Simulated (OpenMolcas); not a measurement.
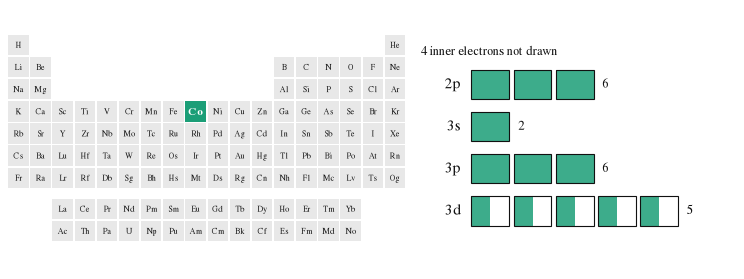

Fig. 1: Left, the place of cobalt in the periodic table; right, the outer shells of the leading configuration of the lowest level: a box for each of the 2l + 1 orbitals, shaded by the share of the shell that is filled, with the electron count at the right.

Run report: Co⁴⁺, multiconfigurational calculation (part 1 of 2)

System: Co⁴⁺, among 6 point charges of −1 e at 1.69 Å, trigonal antiprism (D3d), axial distortion 1.19, whose field is part of the energies.
Method: state-averaged CASSCF, active space 5 electrons in the shell 3d, basis ANO-RCC-VTZP, DKH2 scalar Hamiltonian, spin-orbit coupling by RASSI with atomic mean-field integrals (OpenMolcas).

**The input**
```
&GATEWAY
Coord
1

Co 0.0 0.0 0.0
Basis=ANO-RCC-VTZP
Group=XYZ
NoMove
AngMom=0.0 0.0 0.0
AMFI
XField
3 Angstrom 0
0.000000 1.533343 0.710604 -1.000000
1.327914 -0.766672 0.710604 -1.000000
1.327914 0.766672 -0.710604 -1.000000
&SEWARD
&RASSCF
FileOrb=start.orb
Symmetry=1
Spin=6
nActEl=5 0 0
Inactive=3 6
Ras2=5 0
CIRoot=1 1 1
SDav=1
CIMx=300
Iter=120 100
PrWF=0.3
OrbListing=Nothing
MaxOrb=0
>>> COPY $Project.JobIph JOB001
&RASSCF
FileOrb=start.orb
Symmetry=1
Spin=4
nActEl=5 0 0
Inactive=3 6
Ras2=5 0
CIRoot=24 24 1
SDav=24
CIMx=300
Iter=120 100
PrWF=0.3
OrbListing=Nothing
MaxOrb=0
>>> COPY $Project.JobIph JOB002
&RASSCF
FileOrb=start.orb
Symmetry=1
Spin=2
nActEl=5 0 0
Inactive=3 6
Ras2=5 0
CIRoot=75 75 1
SDav=75
CIMx=300
Iter=120 100
PrWF=0.3
OrbListing=Nothing
MaxOrb=0
>>> COPY $Project.JobIph JOB003
&RASSI
NrOfJobIphs=3 1 24 75
1
1 2 3 4 5 6 7 8 9 10 11 12 13 14 15 16 17 18 19 20 21 22 23 24
1 2 3 4 5 6 7 8 9 10 11 12 13 14 15 16 17 18 19 20 21 22 23 24 25 26 27
28 29 30 31 32 33 34 35 36 37 38 39 40 41 42 43 44 45 46 47 48 49 50 51
52 53 54 55 56 57 58 59 60 61 62 63 64 65 66 67 68 69 70 71 72 73 74 75
IphNames
JOB001
JOB002
JOB003
EJob
SpinOrbit
DIPRint=1.0
SOCoupling=1000.0
Subsets=2
Property=9
'ANGMOM' 1 'ANGMOM' 2 'ANGMOM' 3 'MLTPL  1' 1 'MLTPL  1' 2 'MLTPL  1' 3
'AMFI' 1 'AMFI' 2 'AMFI' 3
SOProperty=3
'ANGMOM' 1 'ANGMOM' 2 'ANGMOM' 3
```

The file start.orb holds starting orbitals from an earlier step. A driver script formed the levels outside the program, from RASSI's spin-orbit matrix and the active-space energies, averaged over the components of each term or state.

Command:
```bash
OMP_NUM_THREADS=1 MOLCAS_MEM=1689 MOLCAS_PROJECT=a pymolcas a.inp > a.log  # once for each step of the input, in one work folder
```

**Output (extracts)**
```
--- SEWARD ---
Basis set label: CO.ANO-RCC...6S5P3D2F1G.

      Electronic valence basis set:
      ------------------
      Associated Effective Charge  27.000000 au
      Associated Actual Charge     27.000000 au
      Nuclear Model: Point charge

      Shell  nPrim  nBasis  Cartesian Spherical Contaminant
         s      21       6        X
         p      15       5        X
         d      10       3                 X
         f       6       2                 X
         g       4       1                 X
                  Relativistic Douglas-Kroll-Hess integrals:
                    - DKH order of Hamiltonian: 2
                    - DKH order of Properties : 0
                  Atomic mean-field integrals
--- RASSCF ---
Wave function specifications:
      -----------------------------

      Number of closed shell electrons          18
      Number of electrons in active shells       5
      Max number of holes in RAS1 space          0
      Max nr of electrons in RAS3 space          0
      Number of inactive orbitals                9
      Number of active orbitals                  5
      Number of secondary orbitals              45
      Spin quantum number                      2.5
      State symmetry                             1
Orbital specifications:
      -----------------------

      Symmetry species                           1   2
                                                ag  au
      Frozen orbitals                            0   0
      Inactive orbitals                          3   6
      Active orbitals                            5   0
      RAS1 orbitals                              0   0
      RAS2 orbitals                              5   0
      RAS3 orbitals                              0   0
      Secondary orbitals                        22  23
      Deleted orbitals                           0   0
      Number of basis functions                 30  29
      Number of CSFs                             1
      Number of root(s) required                 1
      Iter CI   SX   CI       RASSCF       Energy    max ROT     max BLB   max BLB  Level Ln srch  Step   QN
          iter iter root      energy       change     param      element    value   shift minimum  type update
 Nr of preliminary CI iterations:   1
      Total energies have been shifted. Add                -1000.00 au
        1   1    9    1  -394.79295252    0.00E+00  -2.19E-01*   5  11 2 -7.28E-01*  0.00   0.00    SX    NO
        2   1    9    1  -395.51873686   -7.26E-01* -2.91E-02    6  12 2  3.46E-01*  0.00   0.00    SX    NO
        3   1    9    1  -395.55133145   -3.26E-02* -2.68E-02    5  11 2 -7.52E-02*  0.00   0.00    SX    NO
        4   1    8    1  -395.55656520   -5.23E-03* -1.38E-02    6  12 2  5.33E-02*  0.00   0.00    SX    NO
        5   1    8    1  -395.55793769   -1.37E-03* -5.08E-03    5  11 2 -2.72E-02*  0.00   0.64    QN   YES
        6   1    6    1  -395.55854397   -6.06E-04*  2.37E-04    5  11 2 -5.67E-04*  0.00   1.03    QN   YES
        7   1    6    1  -395.55854464   -6.77E-07*  6.64E-05    6  19 1  7.77E-05   0.00   0.93    QN   YES
        8   1    5    1  -395.55854466   -1.68E-08* -1.36E-05    6  12 2  2.22E-05   0.00   0.78    QN   YES
        9   1    3    1  -395.55854466   -1.82E-09   2.76E-06    6  10 1  2.00E-06   0.00   0.99    QN   YES
      Convergence after  9 iterations
       10   1    3    1  -395.55854466    9.09E-13   2.76E-06    6  10 1 -1.46E-06   0.00   0.99    QN   YES
      Natural orbitals and occupation numbers for root  1
      sym 1:   1.000000   1.000000   1.000000   1.000000   1.000000
::    RASSCF root number  1 Total energy:  -1395.55854466
--- RASSCF ---
Wave function specifications:
      -----------------------------

      Number of closed shell electrons          18
      Number of electrons in active shells       5
      Max number of holes in RAS1 space          0
      Max nr of electrons in RAS3 space          0
      Number of inactive orbitals                9
      Number of active orbitals                  5
      Number of secondary orbitals              45
      Spin quantum number                      1.5
      State symmetry                             1
Orbital specifications:
      -----------------------

      Symmetry species                           1   2
                                                ag  au
      Frozen orbitals                            0   0
      Inactive orbitals                          3   6
      Active orbitals                            5   0
      RAS1 orbitals                              0   0
      RAS2 orbitals                              5   0
      RAS3 orbitals                              0   0
      Secondary orbitals                        22  23
      Deleted orbitals                           0   0
      Number of basis functions                 30  29
      Number of CSFs                            24
      Number of root(s) required                24
      Iter CI   SX   CI       RASSCF       Energy    max ROT     max BLB   max BLB  Level Ln srch  Step   QN
          iter iter root      energy       change     param      element    value   shift minimum  type update
 Nr of preliminary CI iterations:   1
      Total energies have been shifted. Add                -1000.00 au
        1   1    7    0  -395.31213301    0.00E+00   1.39E-02    8  16 1 -2.61E-02*  0.00   0.00    SX    NO
        2   1    8    0  -395.31337382   -1.24E-03* -5.25E-03    6  11 2 -2.26E-02*  0.00   0.00    SX    NO
        3   1    8    0  -395.31357288   -1.99E-04* -3.20E-03    6  11 2  9.90E-03*  0.00   0.00    SX    NO
        4   1    7    0  -395.31363061   -5.77E-05* -1.75E-03    4  12 2 -5.77E-03*  0.00   0.00    SX    NO
        5   1    7    0  -395.31364835   -1.77E-05* -6.25E-04    6  11 2  3.16E-03*  0.00   0.64    QN   YES
        6   1    4    0  -395.31365615   -7.80E-06* -2.18E-06    6  11 2  5.55E-06   0.00   1.00    QN   YES
        7   1    3    0  -395.31365615   -4.09E-11  -9.45E-07    6  10 1 -8.55E-07   0.00   0.90    QN   YES
      Convergence after  7 iterations
        8   1    3    0  -395.31365615   -4.55E-13  -9.45E-07    6  10 1  2.74E-07   0.00   0.90    QN   YES
      Natural orbitals and occupation numbers for root  1
      sym 1:   0.726518   1.273482   0.726516   1.273484   1.000000
      Natural orbitals and occupation numbers for root  2
      sym 1:   0.627289   0.886470   1.007519   1.100547   1.378175
      Natural orbitals and occupation numbers for root  3
      sym 1:   0.618869   0.914925   1.381116   1.085075   1.000015
::    RASSCF root number  1 Total energy:  -1395.36942521
::    RASSCF root number  2 Total energy:  -1395.36921910
::    RASSCF root number  3 Total energy:  -1395.36921910
::    RASSCF root number  4 Total energy:  -1395.36684430
::    RASSCF root number  5 Total energy:  -1395.36684430
::    RASSCF root number  6 Total energy:  -1395.36682036
::    RASSCF root number  7 Total energy:  -1395.36601653
::    RASSCF root number  8 Total energy:  -1395.36490102
::    RASSCF root number  9 Total energy:  -1395.36490102
::    RASSCF root number 10 Total energy:  -1395.33959190
::    RASSCF root number 11 Total energy:  -1395.33959189
::    RASSCF root number 12 Total energy:  -1395.33159593
::    RASSCF root number 13 Total energy:  -1395.32368598
::    RASSCF root number 14 Total energy:  -1395.32368598
::    RASSCF root number 15 Total energy:  -1395.31816949
::    RASSCF root number 16 Total energy:  -1395.31243945
::    RASSCF root number 17 Total energy:  -1395.31243944
::    RASSCF root number 18 Total energy:  -1395.23591925
::    RASSCF root number 19 Total energy:  -1395.23335615
::    RASSCF root number 20 Total energy:  -1395.23335615
::    RASSCF root number 21 Total energy:  -1395.23138353
::    RASSCF root number 22 Total energy:  -1395.23116412
::    RASSCF root number 23 Total energy:  -1395.22858871
::    RASSCF root number 24 Total energy:  -1395.22858871
--- RASSCF ---
Wave function specifications:
      -----------------------------

      Number of closed shell electrons          18
      Number of electrons in active shells       5
      Max number of holes in RAS1 space          0
      Max nr of electrons in RAS3 space          0
      Number of inactive orbitals                9
      Number of active orbitals                  5
      Number of secondary orbitals              45
      Spin quantum number                      0.5
      State symmetry                             1
Orbital specifications:
      -----------------------

      Symmetry species                           1   2
                                                ag  au
      Frozen orbitals                            0   0
      Inactive orbitals                          3   6
      Active orbitals                            5   0
      RAS1 orbitals                              0   0
      RAS2 orbitals                              5   0
      RAS3 orbitals                              0   0
      Secondary orbitals                        22  23
      Deleted orbitals                           0   0
      Number of basis functions                 30  29
      Number of CSFs                            75
      Number of root(s) required                75
      Iter CI   SX   CI       RASSCF       Energy    max ROT     max BLB   max BLB  Level Ln srch  Step   QN
          iter iter root      energy       change     param      element    value   shift minimum  type update
 Nr of preliminary CI iterations:   1
      Total energies have been shifted. Add                -1000.00 au
        1   1    7    0  -395.16763945    0.00E+00   8.04E-03    5  13 1 -1.56E-02*  0.00   0.00    SX    NO
        2   1    8    0  -395.16808912   -4.50E-04*  2.96E-03    5  10 2 -1.37E-02*  0.00   0.00    SX    NO
        3   1    7    0  -395.16816092   -7.18E-05*  1.81E-03    5  10 2  5.97E-03*  0.00   0.00    SX    NO
        4   1    7    0  -395.16818190   -2.10E-05*  9.83E-04    4  12 2 -3.50E-03*  0.00   0.00    SX    NO
        5   1    7    0  -395.16818835   -6.45E-06*  3.52E-04    6  11 2  1.92E-03*  0.00   0.64    QN   YES
        6   1    4    0  -395.16819121   -2.86E-06* -5.66E-07    5  13 1 -1.59E-06   0.00   1.00    QN   YES
        7   1    2    0  -395.16819121   -8.87E-12  -1.48E-07    4  12 2 -1.93E-07   0.00   1.00    QN   YES
      Convergence after  7 iterations
        8   1    2    0  -395.16819121    1.36E-12  -1.48E-07    6  10 1  5.32E-08   0.00   1.00    QN   YES
      Natural orbitals and occupation numbers for root  1
      sym 1:   0.649142   1.339433   0.649142   1.339433   1.022850
      Natural orbitals and occupation numbers for root  2
      sym 1:   0.729761   1.287184   0.685257   1.048715   1.249084
      Natural orbitals and occupation numbers for root  3
      sym 1:   0.705440   0.708454   1.047858   1.275123   1.263125
::    RASSCF root number  1 Total energy:  -1395.28739826
::    RASSCF root number  2 Total energy:  -1395.28663369
::    RASSCF root number  3 Total energy:  -1395.28663369
::    RASSCF root number  4 Total energy:  -1395.28611207
::    RASSCF root number  5 Total energy:  -1395.28537002
::    RASSCF root number  6 Total energy:  -1395.28537002
::    RASSCF root number  7 Total energy:  -1395.28530208
::    RASSCF root number  8 Total energy:  -1395.28530208
::    RASSCF root number  9 Total energy:  -1395.28452358
::    RASSCF root number 10 Total energy:  -1395.28452357
::    RASSCF root number 11 Total energy:  -1395.28437026
::    RASSCF root number 12 Total energy:  -1395.28433058
::    RASSCF root number 13 Total energy:  -1395.28345783
::    RASSCF root number 14 Total energy:  -1395.25477507
::    RASSCF root number 15 Total energy:  -1395.25410348
::    RASSCF root number 16 Total energy:  -1395.25410348
::    RASSCF root number 17 Total energy:  -1395.25010931
::    RASSCF root number 18 Total energy:  -1395.25010931
::    RASSCF root number 19 Total energy:  -1395.24198094
::    RASSCF root number 20 Total energy:  -1395.24186483
::    RASSCF root number 21 Total energy:  -1395.23904970
::    RASSCF root number 22 Total energy:  -1395.23904970
::    RASSCF root number 23 Total energy:  -1395.23799417
::    RASSCF root number 24 Total energy:  -1395.23551448
::    RASSCF root number 25 Total energy:  -1395.23551448
::    RASSCF root number 26 Total energy:  -1395.22991684
::    RASSCF root number 27 Total energy:  -1395.22991684
::    RASSCF root number 28 Total energy:  -1395.22963926
::    RASSCF root number 29 Total energy:  -1395.22567296
::    RASSCF root number 30 Total energy:  -1395.22567296
```

(Continued in part 2.) Outcome of the run: converged.

The OpenMolcas run behind this took 24 s (wall time) on one thread of Arm Neoverse V1. The host was shared, so the time is rough.
